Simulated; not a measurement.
## CdNi3N (Pm-3m): a soft mode frozen in

Aim: this structure of CdNi3N (Pm-3m) is to be tested for unstable modes, and one is followed downhill.

Method: DFT PBEsol, scalar-relativistic, plane waves, PAW; PAW set soft_1.

### 1. The structure

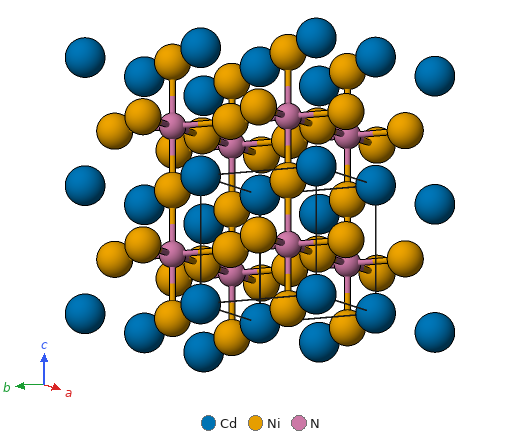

The cell as given, from a free direction (cadmium blue, nickel orange, nitrogen pink). 2×2×2 cells are drawn. Some periodic images of atoms are drawn too.

### 2. Response at finite wavevector

The cell comes from relaxations at this level that are not shown. Stability and thermal properties need the whole zone. Linear response on a 2×2×2 q mesh gives force constants as far as a supercell of that size would.

input.yaml reads:

```yaml
crystal:
  lattice:
    - [3.7969817204, 0.0, 0.0]
    - [0.0, 3.7969817204, 0.0]
    - [0.0, 0.0, 3.7969817204]
  atoms:
    - { symbol: Cd, position: [0.0, 0.0, 0.0] }
    - { symbol: Ni, position: [0.0, 0.5, 0.5] }
    - { symbol: Ni, position: [0.5, 0.0, 0.5] }
    - { symbol: Ni, position: [0.5, 0.5, 0.0] }
    - { symbol: "N", position: [0.5, 0.5, 0.5] }
kpoints:
  mp_grid: { grid: [12, 12, 12] }
hamiltonian:
  xc: pbesol
  pseudopotentials: { kind: paw, paw: { folder: soft_1 }, xc_functional: pbe }
scf:
  occupations: { method: methfessel_paxton, width: 0.2 }
output:
  eigenvalues: true
phonons:
  method: dfpt
  qmesh: [2, 2, 2]
  temperatures: { t_max: 1000, t_step: 50 }
  qpath:
    path:
      - [[0.0, 0.0, 0.0], [0.0, 0.5, 0.0], [0.5, 0.5, 0.0], [0.0, 0.0, 0.0], [0.5, 0.5, 0.5], [0.0, 0.5, 0.0]]
      - [[0.5, 0.5, 0.5], [0.5, 0.5, 0.0]]
    npoints: 10
```

On the command line:

```sh
dft run input.yaml --threads 4 --pin off --max-ram 10240MiB --backend cpu --events-out ev --progress --plain --runs-dir out
```

Numbers of over 12 decimals in the logs are rounded to 6 here.

Output:

```text
Engine: dft, aarch64-unknown-linux-gnu
Pseudopotentials: kind: paw
Pseudopotential: Cd, paw, valence charge 20, recommended cutoff 420 eV (normal), soft_1/Cd.paw
Pseudopotential: Ni, paw, valence charge 18, recommended cutoff 420 eV (normal), soft_1/Ni.paw
Pseudopotential: N, paw, valence charge 5, recommended cutoff 420 eV (normal), soft_1/N.paw
Functional definition: PBEsol
  exchange = pbesol_x
  correlation = pbesol_c
Crystal: 5 atoms, lattice volume = 54.741 Å³
Basis set: ecut = 420 eV, 1045 PW (Γ), exchange–correlation on 54×54×54 points (8 copies of the dense FFT grid, shifted against one another)
Bands: 48, of which v1, the nominal top of the filled ones, is band 40 counted from 1 (39 counted from 0)
Symmetry: 48 space group operations
k-points: 84 of 1728
Non-local potential: Cd, projectors of the file, l = 0: 3, l = 1: 2, l = 2: 2, l = 3: 1
Non-local potential: Ni, projectors of the file, l = 0: 3, l = 1: 2, l = 2: 3, l = 3: 1
Non-local potential: N, projectors of the file, l = 0: 2, l = 1: 2, l = 2: 1
PAW form: soft (Blöchl's): semilocal exchange-correlation on the pseudo side does not see the compensation charge
PAW frozen core: Cd, regenerated for the run's functional, and the local potential with it (the file was generated under x = pbe(κ = 0.804, μ = 0.219515), c = pbe(β = 0.066725))
PAW frozen core: Ni, regenerated for the run's functional, and the local potential with it (the file was generated under x = pbe(κ = 0.804, μ = 0.219515), c = pbe(β = 0.066725))
PAW frozen core: N, regenerated for the run's functional, and the local potential with it (the file was generated under x = pbe(κ = 0.804, μ = 0.219515), c = pbe(β = 0.066725))
PAW one-centre angular grid: Cd, 590 points (default); XC on 64 Gauss nodes
PAW one-centre angular grid: Ni, 590 points (default); XC on 64 Gauss nodes
PAW one-centre angular grid: N, 110 points (default); XC on 64 Gauss nodes
Initial density: superposition of atomic densities (chi_scale 0.1, normalization cell, long waves kept (reshape's long-wave potential 0.01 eV rms))
Initial wavefunctions: pseudopotential atomic-orbital guess
Functional: x = pbesol(κ = 0.804, μ = 0.123457), c = pbesol(β = 0.046)
SCF iter   1: F=—  HF=-25979.378728 eV  |F-HF|=—  |Δ(HF+E_count)|=         —  Δρ=1.12e-1  dr2=5.22e0  ethr=3.10e-3  ⟨swp⟩=5.7  Hψ=12681  notcnv=0
preconditioner: auto → Kerker (q_TF=auto, 2.900 Å⁻¹)  [metal: Δε(μ)=0.011 eV  Ē_g=10.371 eV  σ=0.200 eV  W_gap=0.04  n_scr=26 (ndim 8)  ℏωp=34.4 eV  f_vac=0.000  D(μ)=2.18/eV (n_scr^D=18)]
SCF iter   2: F=—  HF=-25978.597344 eV  |F-HF|=—  |Δ(HF+E_count)|=   7.81e-1  S|Δr|=    0.00e0  Δρ=4.86e-2  dr2=1.18e0  ethr=3.10e-3  ⟨swp⟩=2.1  Hψ=5683  notcnv=0  defer=208
SCF iter   3: F=—  HF=-25978.310985 eV  |F-HF|=—  |Δ(HF+E_count)|=   2.86e-1  S|Δr|=    0.00e0  Δρ=1.62e-2  dr2=1.67e-1  ethr=1.50e-3  ⟨swp⟩=2.0  Hψ=5479  notcnv=0  defer=208
SCF iter   4: F=—  HF=-25978.281106 eV  |F-HF|=—  |Δ(HF+E_count)|=   2.99e-2  S|Δr|=    0.00e0  Δρ=4.73e-3  dr2=7.12e-3  ethr=2.11e-4  ⟨swp⟩=1.0  Hψ=4716  notcnv=0  defer=202
SCF iter   5: F=—  HF=-25978.281731 eV  |F-HF|=—  |Δ(HF+E_count)|=   6.25e-4  S|Δr|=    0.00e0  Δρ=9.47e-4  dr2=5.70e-4  ethr=9.01e-6  ⟨swp⟩=2.0  Hψ=7154  notcnv=0  defer=202
SCF iter   6: F=—  HF=-25978.281559 eV  |F-HF|=—  |Δ(HF+E_count)|=   1.72e-4  S|Δr|=    0.00e0  Δρ=3.22e-4  dr2=5.07e-5  ethr=7.21e-7  ⟨swp⟩=2.0  Hψ=5664  notcnv=0  defer=202
SCF iter   7: F=—  HF=-25978.281569 eV  |F-HF|=—  |Δ(HF+E_count)|=   9.94e-6  S|Δr|=    0.00e0  Δρ=1.04e-4  dr2=8.31e-6  ethr=6.42e-8  ⟨swp⟩=2.5  Hψ=6768  notcnv=0  defer=202
SCF iter   8: F=—  HF=-25978.281551 eV  |F-HF|=—  |Δ(HF+E_count)|=   1.80e-5  S|Δr|=    0.00e0  Δρ=3.57e-5  dr2=5.33e-7  ethr=1.05e-8  ⟨swp⟩=2.0  Hψ=5245  notcnv=0  defer=202
SCF iter   9: F=—  HF=-25978.281553 eV  |F-HF|=—  |Δ(HF+E_count)|=   1.50e-6  S|Δr|=    0.00e0  Δρ=1.51e-5  dr2=1.30e-7  ethr=6.74e-10  ⟨swp⟩=2.0  Hψ=6109  notcnv=0  defer=202
SCF iter  10: F=—  HF=-25978.281553 eV  |F-HF|=—  |Δ(HF+E_count)|=   3.66e-8  S|Δr|=    0.00e0  Δρ=2.51e-6  dr2=3.95e-9  ethr=1.65e-10  ⟨swp⟩=2.0  Hψ=5451  notcnv=0  defer=202
SCF iter  11: F=—  HF=-25978.281553 eV  |F-HF|=—  |Δ(HF+E_count)|=   1.31e-9  S|Δr|=    0.00e0  Δρ=1.28e-6  dr2=1.03e-9  ethr=5.00e-12  ⟨swp⟩=2.0  Hψ=7046  notcnv=0  defer=202
SCF iter  12: F=—  HF=-25978.281553 eV  |F-HF|=—  |Δ(HF+E_count)|=  1.46e-10  S|Δr|=    0.00e0  Δρ=4.48e-7  dr2=9.93e-11  ethr=1.31e-12  ⟨swp⟩=2.0  Hψ=4556  notcnv=0  defer=202
SCF iter  13: F=—  HF=-25978.281553 eV  |F-HF|=—  |Δ(HF+E_count)|=  3.27e-11  S|Δr|=    0.00e0  Δρ=1.62e-7  dr2=1.51e-11  ethr=1.00e-12  ⟨swp⟩=1.0  Hψ=3825  notcnv=0  defer=202
SCF iter  14: F=-25978.281553 eV  HF=-25978.281553 eV  |F-HF|=0.00e0  |Δ(HF+E_count)|=  3.64e-12  S|Δr|=    0.00e0  Δρ=3.58e-8  dr2=5.34e-13  ethr=1.00e-12  ⟨swp⟩=10.6  Hψ=20620  notcnv=0
SCF 1 converged in 14 iterations: F = -25978.281553 eV  dr2 = 5.34e-13
  greatest PAW one-centre occupation: 1.001 electrons in one spin orbital (limit 2), on the Ni atom at site 1 (counted from 0), in its partial waves of l = 1
phonons: the bands overlap, so this run is a metal and interpolates without the dipole-dipole term. If the crystal is really an insulator or semiconductor, its LO-TO splitting is missing
NSCF: frozen V_eff on 84 k-points
WARN: eigensolver did not converge (k=62): 1 band(s) unlocked after 20 sweeps at ethr=1.66e-12 eV (storage-precision floor; scheduled 1.00e-12 eV) (lowest unlocked band 47, counted from 0; max residual 6.32e-5 eV among the unlocked bands, 6.32e-5 eV over every band; other slots of this pass that fall short are told together in one closing line; warning suppressed until the next SCF loop or pass starts)
WARN: eigensolver did not converge in 2 slots of this pass, the one above among them; of largest residual over every band (k=62): 1 band(s) unlocked (lowest unlocked band 47, counted from 0; max residual 6.32e-5 eV among the unlocked bands, 6.32e-5 eV over every band); of lowest unlocked band (k=62): band 47
NSCF: frozen V_eff on 343 k-points
DFPT response loops at q = (0, 0, 0) (fractional): preconditioner auto → Kerker (q_TF=auto, 2.900 Å⁻¹) (partly filled bands, converged f_vac=0.000); β = 1.00, the filter's whole step (`scf.mixing.beta` (0.50) is not read by the response loops under this deck's `scf.mixing.preconditioner`; to damp them name `kerker` or `kerker_dos`, under which they read `scf.mixing.beta`, and type it under 1.00, their step now; both keys bind the ground state too); Broyden in place of MSR1
NSCF: frozen V_eff on 686 k-points
DFPT response loops at q = (0, 0, -0.5) (fractional): mixed as the last ones told, above
NSCF: frozen V_eff on 686 k-points
DFPT response loops at q = (0, -0.5, -0.5) (fractional): mixed as the last ones told, above
NSCF: frozen V_eff on 686 k-points
DFPT response loops at q = (-0.5, -0.5, -0.5) (fractional): mixed as the last ones told, above
SCF converged after 14 iterations
Stability not checked: this state was not tested for a lower state beside it, because cold or Methfessel-Paxton smearing, or corrected tetrahedra, fill the levels in a way that the test cannot read (fill_not_monotonic; see scf.lower_state_search)
Free energy (F): -25978.281553 eV
Harris-Foulkes:  -25978.281553 eV  (|F-HF|=0.00e0)
Internal energy: -25978.291771 eV  (E = F + TS)
E sigma→0 (E₀):  -25978.284107 eV
Entropy (-TS):   0.010218 eV (2.044 meV/atom)
Fermi energy:    18.008098 eV
--- Per-component energies (eV) ---
  E_band       = -1142.387970
  E_kinetic    = 1594.474057
  E_local      = -11255.540164  (includes V_loc(G=0)·N_el)
  E_nonlocal   = -184.764953
  E_hartree    = 5893.266807
  E_xc         = -552.606105
  E_vxc        = -709.158828  (∫ρ·V_xc dr)
  E_paw        = -9022.593517  (= ΣΔE_a)
  E_vpaw       = -2373.935561  (= ΣTr[D̂ρ^β])
  E_aug_tail   = 0.003832  (compensation charges beyond the density's cutoff)
  E_ewald      = -12451.493656
  E_core_change = 0.961927  (= ΣΔE_core)
  E_smearing   = 0.010218  (= −TS)
  E_closure    = -0.000000  (closes the sum)
  Σ components = -25978.281553   (vs F -25978.281553, Δ=0.00e0)
--- Band table (eV; the first three rows and the last of 84) ---
  k-point 0: bands = [... 36 lower, 17.3796, 17.3796, 17.3796, 17.6045, 19.4638, 21.8793, 21.8793, 21.8793, ... 4 higher]
  k-point 1: bands = [... 36 lower, 17.3797, 17.3830, 17.3830, 17.5792, 19.5134, 21.4854, 21.9750, 21.9750, ... 4 higher]
  k-point 2: bands = [... 36 lower, 17.3798, 17.3939, 17.3939, 17.5047, 19.6523, 20.8327, 22.2343, 22.2343, ... 4 higher]
  k-point 83: bands = [... 36 lower, 17.0977, 17.4091, 17.4091, 17.4091, 19.1065, 19.1065, 19.1065, 21.2502, ... 4 higher]
--- Phonons (Γ-DFPT): 4 representative perturbations + reference (Σ response iterations 16) ---
  ASR residual: 1.199e-5 → 0.000e0 eV/Å²; symmetrization residual: 4.734e-6 eV/Å²
  ASR residual per site (eV/Å²): 4.58e-6 1.19e-5 1.19e-5 1.19e-5 1.20e-5
  Γ frequencies (cm⁻¹): 0.00 0.00 0.00 151.95 151.95 151.95 178.99 178.99 178.99 230.50 230.50 230.50 524.54 524.54 524.54
--- Phonons (arbitrary-q DFPT): 4 irreducible q on the 2×2×2 mesh ---
  q = [0.0000, 0.0000, 0.0000] (star 1, of the zone-centre solve; hermiticity 6.76e-7, symmetrization 2.82e-12): -0.00 -0.00 0.00 151.95 151.95 151.95 178.99 178.99 178.99 230.50 230.50 230.50 524.54 524.54 524.54
  q = [0.0000, 0.0000, -0.5000] (star 3, 9 solved perturbations in 2646 linear systems a pass and spin channel, the states on 343 of 1728 k-point pairs; hermiticity 1.85e-7, symmetrization 2.45e-12): 100.42 100.42 119.96 119.96 140.35 148.55 178.19 189.74 189.74 198.23 198.23 259.96 526.06 526.06 591.17
  q = [0.0000, -0.5000, -0.5000] (star 3, 9 solved perturbations in 2646 linear systems a pass and spin channel, the states on 343 of 1728 k-point pairs; hermiticity 3.74e-7, symmetrization 3.54e-13): 88.47 88.47 127.83 127.83 142.32 149.01 156.41 177.46 189.48 189.48 217.13 298.35 522.29 580.86 580.86
  q = [-0.5000, -0.5000, -0.5000] (star 1, 4 solved perturbations in 931 linear systems a pass and spin channel, the states on 343 of 1728 k-point pairs; hermiticity 1.70e-7, symmetrization 9.48e-12): -58.09 -58.09 -58.09 157.99 157.99 157.99 193.94 193.94 193.94 226.14 226.14 333.21 588.55 588.55 588.55
  sum rule: each row above includes the acoustic sum rule's correction from the zone centre's row sums; it moved no ω² by more than (0.48 cm⁻¹)²
  mesh force constants: q→R imaginary residual 8.74e-18; ASR residual 1.199e-5 → 0.000e0 eV/Å²; symmetrization residual 1.776e-14 eV/Å²
  interpolated dispersion: 62 rows × 15 modes
  density of states and harmonic sums: on the 16×16×16 q-mesh, interpolated from the force constants of a 2×2×2 supercell (no non-analytic term)
  largest difference from the sums on the solved wave vectors: F 1.47e-1 eV, S 2.04e-4 and C_V 5.67e-5 eV/K
  zero-point energy: 0.223533 eV/cell   skipped modes (ω ≤ 0): 32, of them read as no rigid motion or as one in doubt: 29 (9.155e-2 modes/cell left out, lowest -58.09 cm⁻¹)   left out of the sums: 6.15e-3 of the cell's modes: C_V's classical limit lies that fraction below 3 k_B per atom; for a crystal, a wire or a layer, F and S can be off by more, and a phonons.interpolated_qmesh denser along its periods is the remedy for the sampling
```

Wall time 9.8 min (4 threads of Arm Neoverse V2, shared host); peak memory 2.4 GiB; 38 min of CPU time.

This run has no spin polarisation, although Ni can carry a moment.

This step gave:

```yaml
volume_per_atom: 10.95 Å³
gap_on_the_k_mesh: 0 eV
sum_rule_residual_before_enforcement: 1.20e-5 eV/Å²
lowest_frequency_on_the_path: -58.09 cm⁻¹
point_group: m-3m
highest_frequency_on_the_path_or_at_a_solved_wavevector: 591.2 cm⁻¹
highest_optical_mode_at_the_zone_centre_no_lo_to_term: 524.5 cm⁻¹
lowest_optical_zone_centre_mode: 151.9 cm⁻¹
lowest_mode_on_the_q_mesh_acoustic_modes_at_gamma_apart: -58.09 cm⁻¹
```

Frequencies (cm⁻¹) solved at each irreducible wavevector; negative means imaginary. Frequencies by wavevector, by row:

| q in reciprocal lattice units | star | mode 1 | mode 2 | mode 3 | mode 4 | mode 13 | mode 14 | mode 15 |
| --- | --- | --- | --- | --- | --- | --- | --- | --- |
| 0 0 0 | 1 | 0 | 0 | 0 | 151.9 | 524.5 | 524.5 | 524.5 |
| 0 0 -0.5 | 3 | 100.4 | 100.4 | 120 | 120 | 526.1 | 526.1 | 591.2 |
| 0 -0.5 -0.5 | 3 | 88.5 | 88.5 | 127.8 | 127.8 | 522.3 | 580.9 | 580.9 |
| -0.5 -0.5 -0.5 | 1 | -58.1 | -58.1 | -58.1 | 158 | 588.5 | 588.5 | 588.5 |

Interpolated from a 2×2×2 q mesh, rough between the solved points. Phonon branches along the path, in cm⁻¹:

| point | branch 1 | branch 2 | branch 3 | branch 4 | branch 12 | branch 13 | branch 14 | branch 15 |
| --- | --- | --- | --- | --- | --- | --- | --- | --- |
| Γ | 0 | 0 | 0 | 152 | 230 | 524 | 524 | 524 |
| X | 100 | 100 | 120 | 120 | 260 | 526 | 526 | 591 |
| M | 88 | 88 | 128 | 128 | 298 | 522 | 581 | 581 |
| Γ | 0 | 0 | 0 | 152 | 230 | 524 | 524 | 524 |
| R | -58 | -58 | -58 | 158 | 333 | 588 | 588 | 588 |
| X | 100 | 100 | 120 | 120 | 260 | 526 | 526 | 591 |
| jump to R | -58 | -58 | -58 | 158 | 333 | 588 | 588 | 588 |
| M | 88 | 88 | 128 | 128 | 298 | 522 | 581 | 581 |

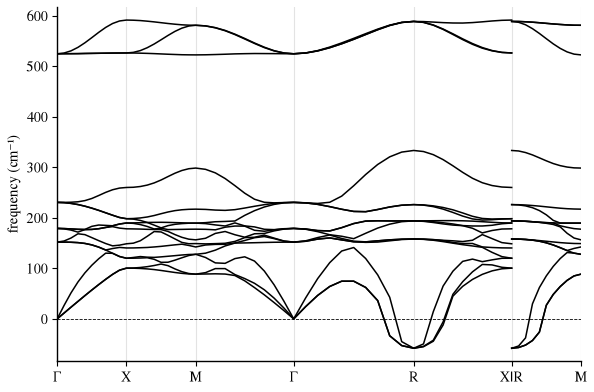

Phonon branches along the path.

Symmetry leaves 4 wavevectors to solve. The lowest mode among them, the acoustic zeros apart, lies at q = (-0.5, -0.5, -0.5) and is imaginary, 58.1i cm⁻¹, so the energy falls along it.

### 3. The mode frozen in, largest atomic shift 0 Å

The mode followed lies at q = (-0.5, -0.5, -0.5) with frequency 58.1i cm⁻¹ and is 3-fold degenerate, the softest among the wavevectors solved. At small amplitude the distorted cell has space group no. 74 by a symmetry search on the positions. The undistorted cell that holds it gives the zero of energy on the same k mesh.

System of this step: CdNi3N. It takes space group Pm-3m (No. 221, cubic). Conventional cell: a = 3.797 Å, b = 3.797 Å, c = 3.797 Å, α = 90.00°, β = 90.00°, γ = 90.00°. Nearest to Cd lie 12 Ni at 2.68 Å. Nearest to Ni lie 2 N at 1.90 Å. Nearest to N lie 6 Ni at 1.90 Å. Farther neighbours and most contacts between anions are not listed.

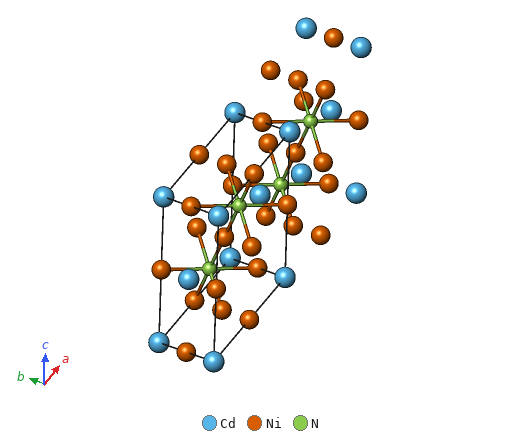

The cell of this step (cadmium blue, nickel orange, nitrogen green). Bonds to atoms that aren't drawn are left out. 2×1×1 cells are drawn. Some periodic images of atoms are drawn too.

input.yaml reads:

```yaml
crystal:
  lattice:
    - [3.7969817204, 3.7969817204, 0.0]
    - [3.7969817204, 0.0, 3.7969817204]
    - [3.7969817204, 0.0, -3.7969817204]
  atoms:
    - { symbol: Cd, position: [0.0, 0.0, 0.0] }
    - { symbol: Cd, position: [0.0, 0.5, 0.5] }
    - { symbol: Ni, position: [0.5, 0.0, 0.5] }
    - { symbol: Ni, position: [0.5, 0.5, 0.0] }
    - { symbol: Ni, position: [0.0, 0.0, 0.5] }
    - { symbol: Ni, position: [0.0, 0.5, 0.0] }
    - { symbol: Ni, position: [0.5, 0.0, 1.0] }
    - { symbol: Ni, position: [0.5, 0.5, 0.5] }
    - { symbol: "N", position: [0.5, 0.25, 0.75] }
    - { symbol: "N", position: [0.5, 0.75, 0.25] }
kpoints:
  mp_grid: { grid: [10, 10, 10] }
hamiltonian:
  xc: pbesol
  pseudopotentials: { kind: paw, paw: { folder: soft_1 }, xc_functional: pbe }
scf:
  occupations: { method: methfessel_paxton, width: 0.2 }
output:
  forces: true
  stress: true
  eigenvalues: true
```

Output:

```text
[...]
Crystal: 10 atoms, lattice volume = 109.483 Å³
Basis set: ecut = 420 eV, 2109 PW (Γ), exchange–correlation on 72×72×72 points (8 copies of the dense FFT grid, shifted against one another)
Bands: 95, of which v1, the nominal top of the filled ones, is band 79 counted from 1 (78 counted from 0)
Symmetry: 96 space group operations
[...]
k-points: 47 of 1000
[...]
k-point 0: bands = [... 75 lower, 17.3778, 17.4080, 17.4080, 17.4080, 17.6041, 19.1047, 19.1047, 19.1047, ... 12 higher]
  k-point 1: bands = [... 75 lower, 17.3958, 17.4101, 17.5634, 17.5634, 17.5793, 19.1530, 19.1530, 19.3090, ... 12 higher]
  k-point 2: bands = [... 75 lower, 17.4796, 17.4796, 17.5315, 17.8873, 17.8873, 19.3402, 19.3402, 19.6288, ... 12 higher]
  k-point 46: bands = [... 75 lower, 17.1519, 17.6758, 17.7769, 17.8055, 17.9707, 19.0230, 19.7778, 20.3644, ... 12 higher]
[key lines of the parts left out:]
SCF converged after 10 iterations
Free energy (F): -51956.562618 eV
Fermi energy:    18.003830 eV
P = ⅓ Tr σ = -0.0083 GPa (-0.083 kbar)
```

It took 7.7 s on 4 threads; peak memory 0.74 GiB.

This step gave:

| Property | Result |
| --- | --- |
| pressure | -0.008262 GPa |
| energy from the undistorted cell | 0 meV/atom |

The run ends at a pressure of -0.01 GPa.

### 4. The mode frozen in, largest atomic shift 0.04 Å

The atoms are moved along the unstable eigenvector, the largest shift by 0.04 Å, with the cell fixed.

input.yaml, the sections that differ from step 3:

```yaml
crystal:
  lattice:
    - [3.7969817204, 3.7969817204, 0.0]
    - [3.7969817204, 0.0, 3.7969817204]
    - [3.7969817204, 0.0, -3.7969817204]
  atoms:
    - { symbol: Cd, position: [-0.0062976985, 0.0062976985, 0.0] }
    - { symbol: Cd, position: [0.0062976985, 0.4937023015, 0.5] }
    - { symbol: Ni, position: [0.507449146, -0.007449146, 0.5] }
    - { symbol: Ni, position: [0.492550854, 0.507449146, 0.0] }
    - { symbol: Ni, position: [0.0, -0.003724573, 0.496275427] }
    - { symbol: Ni, position: [0.0, 0.503724573, 0.003724573] }
    - { symbol: Ni, position: [0.5, -0.003724573, 0.996275427] }
    - { symbol: Ni, position: [0.5, 0.503724573, 0.503724573] }
    - { symbol: "N", position: [0.5, 0.25, 0.75] }
    - { symbol: "N", position: [0.5, 0.75, 0.25] }
# kpoints, hamiltonian, scf, output: as in step 3
```

Output:

```text
[...]
Crystal: 10 atoms, lattice volume = 109.483 Å³
Basis set: ecut = 420 eV, 2109 PW (Γ), exchange–correlation on 72×72×72 points (8 copies of the dense FFT grid, shifted against one another)
Bands: 95, of which v1, the nominal top of the filled ones, is band 79 counted from 1 (78 counted from 0)
Symmetry: 8 space group operations
[...]
k-points: 171 of 1000
[...]
k-point 0: bands = [... 75 lower, 17.3840, 17.4010, 17.4036, 17.4098, 17.6034, 19.0923, 19.0939, 19.1022, ... 12 higher]
  k-point 1: bands = [... 75 lower, 17.3982, 17.4106, 17.5606, 17.5640, 17.5812, 19.1424, 19.1451, 19.3036, ... 12 higher]
  k-point 2: bands = [... 75 lower, 17.4810, 17.4851, 17.5305, 17.8861, 17.8886, 19.3299, 19.3359, 19.6233, ... 12 higher]
  k-point 170: bands = [... 75 lower, 17.4039, 17.5003, 17.8160, 17.8694, 17.8702, 18.1914, 19.6670, 20.4328, ... 12 higher]
[key lines of the parts left out:]
SCF converged after 10 iterations
Free energy (F): -51956.565569 eV
Fermi energy:    18.012258 eV
P = ⅓ Tr σ = -0.0109 GPa (-0.109 kbar)
```

Run time: 28 s. Hardware: 4 threads; peak memory 1.4 GiB.

This step gave:

```
pressure                         : -0.01090 GPa
energy from the undistorted cell : -0.398 meV/atom
```

The energy, extrapolated to zero smearing, is -0.40 meV/atom against the undistorted cell.

The run ends at a pressure of -0.01 GPa, with forces up to 0.047 eV/Å.

(Continued in part 2 of 3.)

[Logs are printed without paths, hosts, clocks, repeated set-up lines and the standing remarks that a program may print on its own settings, such as how far it seeks lower states.]

[Hosts, paths, dates, database ids (printed as entryN), source tags and the programs' standing remarks are cut or masked in the printed files.]
